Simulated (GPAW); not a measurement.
# The K absorption edge of Zn beside the emission into the same level

Zn, cubic, space group Fm3̄m (No. 225), a = 3.930 Å. The absorbing Zn atom has 12 Zn at 2.78 Å as nearest neighbours. The Zn K edge was computed with LDA in GPAW, from dipole transitions into the empty bands. The core level stays filled, so the final states are those of the ground state. The lines are broadened by a Gaussian of 1.67 eV full width that widens to 3.5 eV at 25 eV.

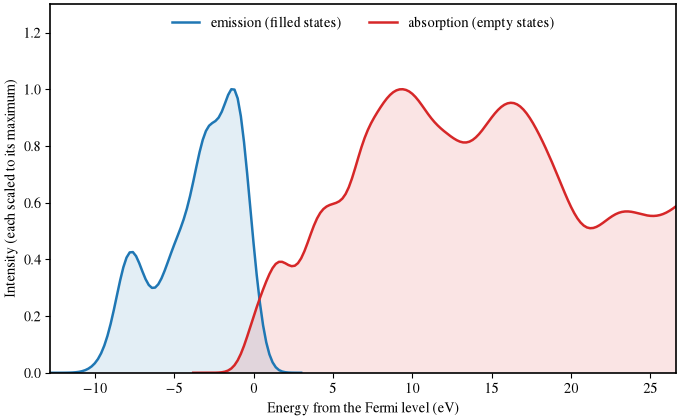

The emission is strongest 1.3 eV below the Fermi level, the absorption 9.3 eV above it. There is no gap on the mesh used, so the filled and empty parts meet. Both parts show p states of the Zn atom: emission the filled ones, absorption the empty ones. Small even ripples can come from the mesh. The missing core hole would change the absorption, in the first few eV most of all. This is not the usual form of Zn, which has the space group P6₃/mmc.

Measured cost of the runs behind these results (GPAW, LDA, Zn, 1 atom, cutoff 430 eV), all on 2 MPI ranks of Arm Neoverse V2, shared host:

| run | k-mesh | spectrum's k-mesh | empty bands | wall time |
| --- | --- | --- | --- | --- |
| SCF | 11×11×11 | – | – | 4.8 s |
| core-level spectrum | 15×15×15 | 11×11×11 | 12 | 9.2 s |
